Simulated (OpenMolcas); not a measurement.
**Ir⁴⁺ among point charges: CASSCF and CASPT2 levels and susceptibility**

How does a field of 4 point charges split the states of Ir⁴⁺, and what χT follows?

Program: OpenMolcas 26.06. Level of theory: state-averaged CASSCF and CASPT2, spin-orbit coupling by RASSI with atomic mean-field integrals. These are calculated values, not measurements, unless marked.

## 1. The atom as given

| Property | Result |
| --- | --- |
| Species | Ir⁴⁺ (iridium, Z = 77, 73 electrons) |
| Basis | ANO-RCC-VDZP [7s6p4d2f], 59 functions |
| Scalar Hamiltonian | DKH2, point nucleus |
| Inactive shells | 1s 2s 2p 3s 3p 3d 4s 4p 4d 4f 5s 5p |
| Active space | 5 electrons in 5 orbitals (5d) |
| Some configurations of this space | 5d5 |
| Orbitals | optimised for each spin and parity, averaged over all roots |

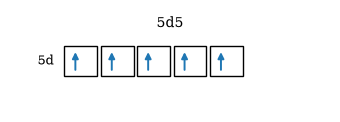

The shells outside the core, filled by Hund's rule for the drawing.

The ion sits among 4 point charges of -2 e arranged as a tetrahedron (Td), 2.3 Å from the ion.

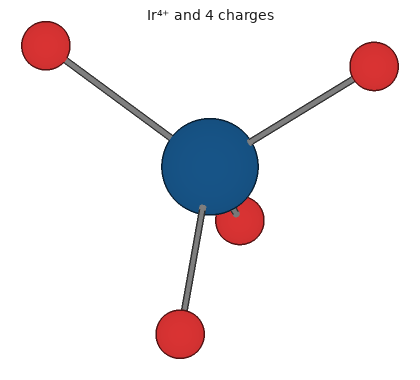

The ion and the point charges (red).

Each step is its own input file, run in one work folder so that later steps find the files of earlier ones. Labels, J, g values, rates, χT and fits are worked out afterwards by a script from the matrices that RASSI stores.

## 2. Basis and integrals

File a.inp:

```
&GATEWAY
Coord
1

Ir 0.0 0.0 0.0
Basis=ANO-RCC-VDZP
Group=NoSym
NoMove
AngMom=0.0 0.0 0.0
AMFI
XField
4 Angstrom 0
1.327906 1.327906 1.327906 -2.000000
1.327906 -1.327906 -1.327906 -2.000000
-1.327906 1.327906 -1.327906 -2.000000
-1.327906 -1.327906 1.327906 -2.000000
&SEWARD
```

The run is started by

```sh
$ OMP_NUM_THREADS=1 MOLCAS_MEM=1689 MOLCAS_PROJECT=a pymolcas a.inp > a.log
```

Log:

```text
Basis set label: IR.ANO-RCC...7S6P4D2F.

      Electronic valence basis set:
      ------------------
      Associated Effective Charge  77.000000 au
      Associated Actual Charge     77.000000 au
      Nuclear Model: Point charge

      Shell  nPrim  nBasis  Cartesian Spherical Contaminant
         s      24       7        X
         p      21       6        X
         d      15       4                 X
         f      11       2                 X
                  Relativistic Douglas-Kroll-Hess integrals:
                    - DKH order of Hamiltonian: 2
                    - DKH order of Properties : 0
                  Atomic mean-field integrals
```

## 3. Reference wave functions, sextets, 1 root

File a.inp:

```
&RASSCF
FileOrb=start.orb
Symmetry=1
Spin=6
nActEl=5 0 0
Inactive=34
Ras2=5
CIRoot=1 1 1
SDav=1
CIMx=300
Iter=120 100
PrWF=0.3
OrbListing=Nothing
MaxOrb=0
>>> COPY $Project.JobIph JOB001
```

start.orb holds the contracted functions of the basis, ordered by shell, or the orbitals of the step before.

Log:

```text
Wave function specifications:
      -----------------------------

      Number of closed shell electrons          68
      Number of electrons in active shells       5
      Max number of holes in RAS1 space          0
      Max nr of electrons in RAS3 space          0
      Number of inactive orbitals               34
      Number of active orbitals                  5
      Number of secondary orbitals              20
      Spin quantum number                      2.5
      State symmetry                             1
Orbital specifications:
      -----------------------

      Symmetry species                           1
                                                 a
      Frozen orbitals                            0
      Inactive orbitals                         34
      Active orbitals                            5
      RAS1 orbitals                              0
      RAS2 orbitals                              5
      RAS3 orbitals                              0
      Secondary orbitals                        20
      Deleted orbitals                           0
      Number of basis functions                 59
      Number of CSFs                             1
      Number of root(s) required                 1
      Iter CI   SX   CI       RASSCF       Energy    max ROT     max BLB   max BLB  Level Ln srch  Step   QN
          iter iter root      energy       change     param      element    value   shift minimum  type update
 Nr of preliminary CI iterations:   1
      Total energies have been shifted. Add               -17000.00 au
        1   1    7    1  -814.30855401    0.00E+00   1.97E-01*  38  51 1  3.51E-01*  0.00   0.00    SX    NO
        2   1    7    1  -814.65991230   -3.51E-01*  1.72E-02   32  45 1  1.46E-01*  0.00   0.00    SX    NO
        3   1    6    1  -814.67642078   -1.65E-02*  1.63E-02   25  54 1  4.72E-02*  0.00   0.00    SX    NO
        4   1    6    1  -814.67870902   -2.29E-03*  7.73E-03   32  45 1  2.17E-02*  0.00   0.00    SX    NO
        5   1    6    1  -814.67921973   -5.11E-04*  2.59E-03   25  54 1  1.03E-02*  0.00   0.67    QN   YES
        6   1    5    1  -814.67937909   -1.59E-04*  4.93E-05   25  54 1  1.79E-04*  0.00   1.02    QN   YES
        7   1    3    1  -814.67937914   -4.40E-08* -3.09E-06   34  47 1  8.52E-06   0.00   1.02    QN   YES
        8   1    3    1  -814.67937914   -2.66E-10   9.51E-07   32  36 1 -1.78E-06   0.00   1.19    QN   YES
      Convergence after  8 iterations
        9   1    3    1  -814.67937914    1.46E-11   9.51E-07   34  35 1 -1.94E-07   0.00   1.19    QN   YES
      Natural orbitals and occupation numbers for root  1
      sym 1:   1.000000   1.000000   1.000000   1.000000   1.000000
::    RASSCF root number  1 Total energy: -17814.67937914
```

## 4. CASSCF: quartets, 24 roots

File a.inp:

```
&RASSCF
FileOrb=start.orb
Symmetry=1
Spin=4
nActEl=5 0 0
Inactive=34
Ras2=5
CIRoot=24 24 1
SDav=24
CIMx=300
Iter=120 100
PrWF=0.3
OrbListing=Nothing
MaxOrb=0
>>> COPY $Project.JobIph JOB002
```

The run is started by

```sh
$ OMP_NUM_THREADS=1 MOLCAS_MEM=1689 MOLCAS_PROJECT=a pymolcas a.inp > a.log
```

Log, cut to the lines that bear on the results:

```text
[...]
      Number of active orbitals                  5
[...]
      Spin quantum number                      1.5
[...]
      Active orbitals                            5
[...]
      Number of CSFs                            24
      Number of root(s) required                24
[...]
      Convergence after  7 iterations
[...]
      Natural orbitals and occupation numbers for root  1
      sym 1:   1.126936   0.987931   1.451492   0.558883   0.874758
      Natural orbitals and occupation numbers for root  2
      sym 1:   0.990751   0.448578   1.552440   0.987897   1.020335
      Natural orbitals and occupation numbers for root  3
      sym 1:   1.460204   0.986272   1.118102   0.884964   0.550458
::    RASSCF root number  1 Total energy: -17814.55541179
::    RASSCF root number  2 Total energy: -17814.55541179
::    RASSCF root number  3 Total energy: -17814.55541179
[...]
::    RASSCF root number 21 Total energy: -17814.46867565
::    RASSCF root number 22 Total energy: -17814.46823921
::    RASSCF root number 23 Total energy: -17814.46823921
::    RASSCF root number 24 Total energy: -17814.46823921
```

## 5. Reference wave functions, doublets, 75 roots

File a.inp:

```
&RASSCF
FileOrb=start.orb
Symmetry=1
Spin=2
nActEl=5 0 0
Inactive=34
Ras2=5
CIRoot=75 75 1
SDav=75
CIMx=300
Iter=120 100
PrWF=0.3
OrbListing=Nothing
MaxOrb=0
>>> COPY $Project.JobIph JOB003
```

Log, cut to the lines that bear on the results:

```text
[...]
      Number of active orbitals                  5
[...]
      Spin quantum number                      0.5
[...]
      Active orbitals                            5
[...]
      Number of CSFs                            75
      Number of root(s) required                75
[...]
      Convergence after  7 iterations
[...]
      Natural orbitals and occupation numbers for root  1
      sym 1:   0.992210   0.590756   1.421740   0.583536   1.411758
      Natural orbitals and occupation numbers for root  2
      sym 1:   0.969594   0.612884   1.430440   0.596441   1.390640
      Natural orbitals and occupation numbers for root  3
      sym 1:   1.399979   0.589695   0.600738   0.981889   1.427698
::    RASSCF root number  1 Total energy: -17814.50100467
::    RASSCF root number  2 Total energy: -17814.50100467
::    RASSCF root number  3 Total energy: -17814.50100467
[...]
::    RASSCF root number 27 Total energy: -17814.45679629
::    RASSCF root number 28 Total energy: -17814.45679629
::    RASSCF root number 29 Total energy: -17814.45625457
::    RASSCF root number 30 Total energy: -17814.45625457
```

## 6. RASSI: spin-orbit coupling between the states

File a.inp:

```
&RASSI
NrOfJobIphs=3 1 24 75
1
1 2 3 4 5 6 7 8 9 10 11 12 13 14 15 16 17 18 19 20 21 22 23 24
1 2 3 4 5 6 7 8 9 10 11 12 13 14 15 16 17 18 19 20 21 22 23 24 25 26 27
28 29 30 31 32 33 34 35 36 37 38 39 40 41 42 43 44 45 46 47 48 49 50 51
52 53 54 55 56 57 58 59 60 61 62 63 64 65 66 67 68 69 70 71 72 73 74 75
IphNames
JOB001
JOB002
JOB003
EJob
SpinOrbit
DIPRint=1.0
SOCoupling=1000.0
Subsets=2
Property=9
'ANGMOM' 1 'ANGMOM' 2 'ANGMOM' 3 'MLTPL  1' 1 'MLTPL  1' 2 'MLTPL  1' 3
'AMFI' 1 'AMFI' 2 'AMFI' 3
SOProperty=3
'ANGMOM' 1 'ANGMOM' 2 'ANGMOM' 3
```

The run is started by

```sh
$ OMP_NUM_THREADS=1 MOLCAS_MEM=1689 MOLCAS_PROJECT=a pymolcas a.inp > a.log
```

Log, cut to the lines that bear on the results:

```text
SPIN-FREE ENERGIES:
  (Shifted by EMIN (a.u.) =     -17814.6793791387)
 SF State       Relative EMIN(au)   Rel lowest level(eV)    D:o, cm**(-1)      L_eff
     1             0.0000000000        0.0000000000              0.0000         0.0
     2             0.1239673508        3.3733234654          27207.6886         3.8
     3             0.1239673508        3.3733234654          27207.6886         3.8
     4             0.1239673508        3.3733234654          27207.6886         3.8
     5             0.1263157677        3.4372271447          27723.1066         4.0
     6             0.1263157677        3.4372271447          27723.1066         4.0
     7             0.1263157677        3.4372271447          27723.1066         4.0
     8             0.1265584630        3.4438312183          27776.3720         4.0
     9             0.1268390796        3.4514671864          27837.9602         4.0
    10             0.1268390796        3.4514671864          27837.9602         4.0
[...]
Eigenvalues of complex Hamiltonian:
   -----------------------------------
  (Shifted by EMIN (a.u.) =     -17814.6793791387)
 SO State       Relative EMIN(au)   Rel lowest level(eV)    D:o, cm**(-1)     J-value
     1            -0.0184510009        0.0000000000              0.0000         1.5
     2            -0.0184510009        0.0000000000              0.0000         2.4
     3            -0.0184510009        0.0000000000              0.0000         1.9
     4            -0.0184510009        0.0000000000              0.0000         1.9
     5            -0.0183721555        0.0021454918             17.3046         2.0
     6            -0.0183721555        0.0021454918             17.3046         2.0
     7             0.0768856820        2.5942433005          20923.9833         2.3
     8             0.0768856820        2.5942433005          20923.9833         2.3
     9             0.0768856820        2.5942433004          20923.9833         1.6
    10             0.0768856820        2.5942433004          20923.9833         1.6
    11             0.0831479062        2.7646471011          22298.3827         2.0
[...]
```

Time for these steps: 22 s (1 thread of Intel Xeon 6975P-C (Granite Rapids), shared host).

Spin-free states, with their symmetry labels:

| state | degeneracy | E (cm-1) | free-ion L (%) |
| --- | --- | --- | --- |
| 6A1 | 1 | 0 | S (100) |
| 4T1 | 3 | 27208 | G (90) |
| 4T2 | 3 | 27723 | G (99) |
| 4A1 | 1 | 27776 | G (100) |
| 4E | 2 | 27838 | G (100) |
| 4T1 | 3 | 33128 | P (90) |
| 4T2 | 3 | 33965 | D (99) |
| 4E | 2 | 34141 | D (100) |
| 2T2 | 3 | 39149 | I (90) |
| 2A2 | 1 | 39483 | I (94) |
| 2T1 | 3 | 39512 | I (96) |
| 2T2 | 3 | 39745 | I (97) |
| 2E | 2 | 39868 | I (99) |
| 2A1 | 1 | 39881 | I (100) |
| 2T2 | 3 | 44060 | D (65) |
| 2E | 2 | 45176 | D (92) |
| 4A2 | 1 | 45937 | F (100) |
| 4T1 | 3 | 46244 | F (100) |
| 2T1 | 3 | 46278 | F (91) |
| 4T2 | 3 | 46340 | F (98) |
| 2A2 | 1 | 46738 | F (94) |
| 2T2 | 3 | 47068 | F (54) |
| 2T1 | 3 | 48851 | H (81) |
| 2E | 2 | 48970 | H (53) |

With spin-orbit coupling:

```csv
E (cm-1),Degeneracy,Label,2S+1,g
0.0,4,Γ8,6,
17.3,2,Γ7,6,3.24 3.24 3.24
20924,4,Γ8,4,
22298,2,Γ7,4,1.59 1.59 1.59
26590,2,Γ6,4,2.01 2.01 2.01
26703,4,Γ8,4,
26964,2,Γ7,4,1.11 1.11 1.11
27531,4,Γ8,4,
27784,2,Γ7,4,2.09 2.09 2.09
27915,4,Γ8,4,
27939,2,Γ6,4,4.25 4.25 4.25
28579,4,Γ8,4,
28655,2,Γ6,4,3.50 3.50 3.50
28915,2,Γ7,4,2.17 2.17 2.17
29186,4,Γ8,4,
29348,4,Γ8,4,
29987,4,Γ8,4,
32308,2,Γ6,4,1.86 1.86 1.86
34652,2,Γ7,4,3.93 3.93 3.93
35596,4,Γ8,4,
36146,2,Γ6,4,3.05 3.05 3.05
38041,4,Γ8,4,
38095,2,Γ7,4,2.14 2.14 2.14
39600,4,Γ8,2,
```

The table of states holds 24 of 43 computed; the rest, higher up, is left out. Principal g values are given for doublets only; a zero marks a field direction without first-order Zeeman splitting.

Powder χT (cm³ K/mol): 2.81 at 2 K, 3.18 at 5 K, 3.61 at 10 K, 3.94 at 20 K, 4.10 at 50 K, 4.13 at 100 K, 4.13 at 150 K, 4.14 at 200 K, 4.14 at 250 K, 4.14 at 300 K.

A ligand-field fit to the states below 45000 cm-1 gives 10Dq = -1976 cm-1, B = 907 cm-1 and C = 3738 cm-1 (C/B = 4.12), with a deviation of 26 cm-1.

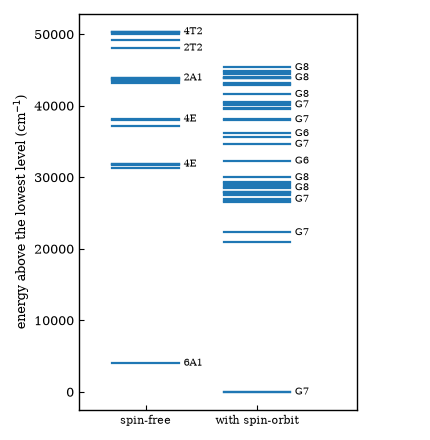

The states in the field without (left) and with (right) spin-orbit coupling.

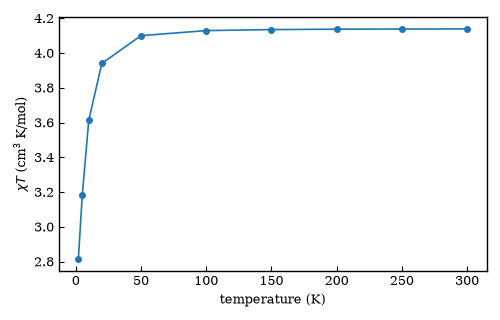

χT against temperature.

(Continued in part 2 of 2.)
